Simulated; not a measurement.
A series of runs on BaTiO3 (Pm-3m).

The structure is cubic, space group Pm-3m (No. 221). Conventional cell: a = 4.006 Å, b = 4.006 Å, c = 4.006 Å, α = 90.00°, β = 90.00°, γ = 90.00°. Nearest to Ba lie 12 O at 2.83 Å. Nearest to Ti lie 6 O at 2.00 Å. Nearest to O lie 2 Ti at 2.00 Å and 4 Ba at 2.83 Å. Farther neighbours and most contacts between anions are not listed.

```yaml
crystal:
  lattice:
    - [4.00600, 0.00000, 0.00000]
    - [0.00000, 4.00600, 0.00000]
    - [0.00000, 0.00000, 4.00600]
  atoms:
    - { symbol: Ba, position: [0.50000, 0.50000, 0.50000] }
    - { symbol: Ti, position: [0.00000, 0.00000, 0.00000] }
    - { symbol: O, position: [0.50000, 0.00000, 0.00000] }
    - { symbol: O, position: [0.00000, 0.50000, 0.00000] }
    - { symbol: O, position: [0.00000, 0.00000, 0.50000] }
```

The cell and positions come from the Crystallography Open Database and are kept as given unless a step says otherwise. Spin-orbit coupling is left out unless a run names it.

Gaps on one mesh (4×4×4 mesh, 268 empty bands, screening to 150 eV, PAW set soft_1 files) as the start is changed. Program: an electronic-structure code.

```
                                  run  exact-exchange fraction  start gap (eV)  G0W0 gap (eV)
                                  PBE                        0           1.791          3.155
PBE with 10 % screened exact exchange                      0.1           2.317          3.264
PBE with 15 % screened exact exchange                     0.15           2.596          3.315
PBE with 40 % screened exact exchange                      0.4           4.145          3.559
PBE with 60 % screened exact exchange                      0.6           5.553          3.764
```

Question: Fit the last column against the exact-exchange fraction by a straight line and predict the withheld run, PBE with 20 % screened exact exchange (exact-exchange fraction = 0.2). How good is the prediction?

Least squares: the means are x = 0.25 and y = 3.412 eV; Σ(x − x̄)(y − ȳ) = 0.2414 and Σ(x − x̄)² = 0.24, so the slope is 1.006.

G0W0: 3.160 +1.0057 x eV, with an r.m.s. residual of 0.004 eV. It predicts 3.361 eV; the run gave 3.365 eV, a miss of +0.004 eV, 1 % of the range of the series. The prediction is good.

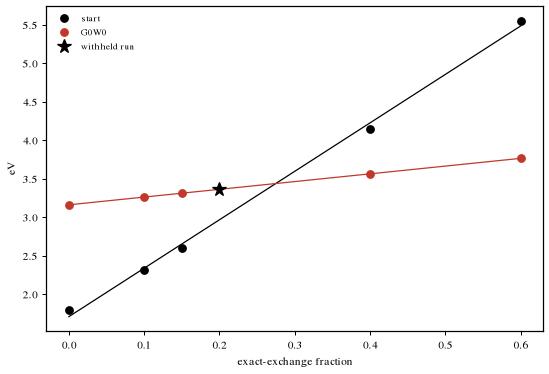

The fit and the withheld run.

The start's gap rises by 6.29 eV per unit and the G0W0 gap by 1.01 eV, 16 % of it: G0W0 removes part of the dependence on its start, not all.

Limits: not at the basis limit; no spin-orbit coupling; coarse k mesh.

Wall times in the study that this comes from, which may hold more runs than are used here (G0W0, BaTiO3, 5 atoms, k-mesh 4×4×4, cutoff 420 eV, 268 empty bands, screening cutoff 150 eV, contour deformation), all on 1 × NVIDIA H100 80GB HBM3 (shared by up to 6 runs) with 3 threads of AMD EPYC 7R13 (Zen 3), shared host:

| level | runs | wall time |
| --- | --- | --- |
| PBE | 1 | 8.5 s |
| screened hybrid | 5 | 20 to 30 s each |

[Paths, hosts, dates, memory and timing lines, banners, echoed tables and standing remarks are left out of the program output.]

[Logs are printed without paths, hosts, clocks, repeated set-up lines and the standing remarks that a program may print on its own settings, such as how far it seeks lower states.]

[Runs of the session that timed out or met a known fault of the program may be left out.]

[Cells called generated may have been cut or substituted from an entry of the Crystallography Open Database or the Materials Project.]

[Hosts, paths, dates, database ids (printed as entryN), source tags and the programs' standing remarks are cut or masked in the printed files.]
